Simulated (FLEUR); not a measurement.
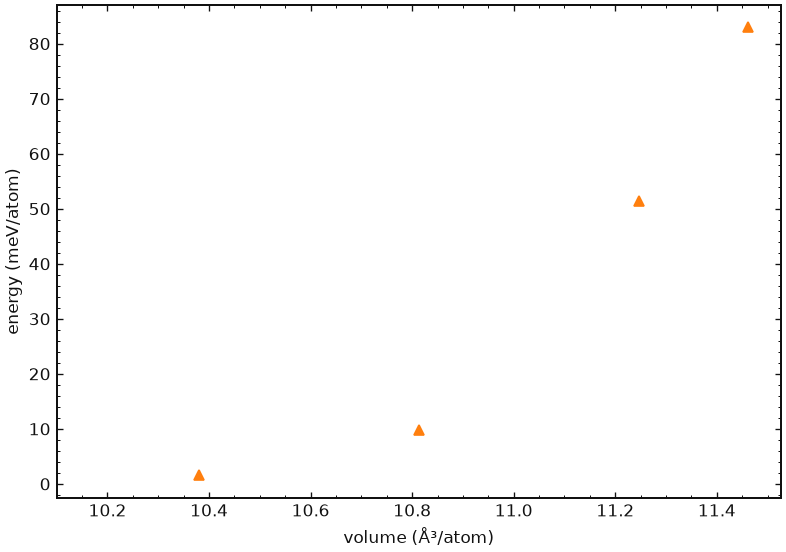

The figure shows the energy against volume for TaN, space group Fm-3m (No. 225).

Cell as given: a = 3.127 Å, b = 3.127 Å, c = 3.127 Å, α = 60.00°, β = 60.00°, γ = 60.00°; 2 atoms.

How it was computed, with FLEUR MaX-R8.1 (later development tree): all-electron LAPW DFT, no spin polarisation; energies at scaled volumes of the given cell, shape and fractions fixed, counted from the fit's minimum, third-order Birch-Murnaghan fit. Level: SCAN.

```
         setting                       value
          k mesh                    10×10×10
     occupations                 Fermi–Dirac
  smearing width                     0.05 eV
      potentials                all electron
program settings  basis FLAPW, kmax 5 1/bohr
```

The point at volume 10.16 Å³/atom is left out of the plot. What does the calculation give there?

| volume (Å³/atom) | energy (meV/atom) |
| --- | --- |
| 10.16 | 12.74 |
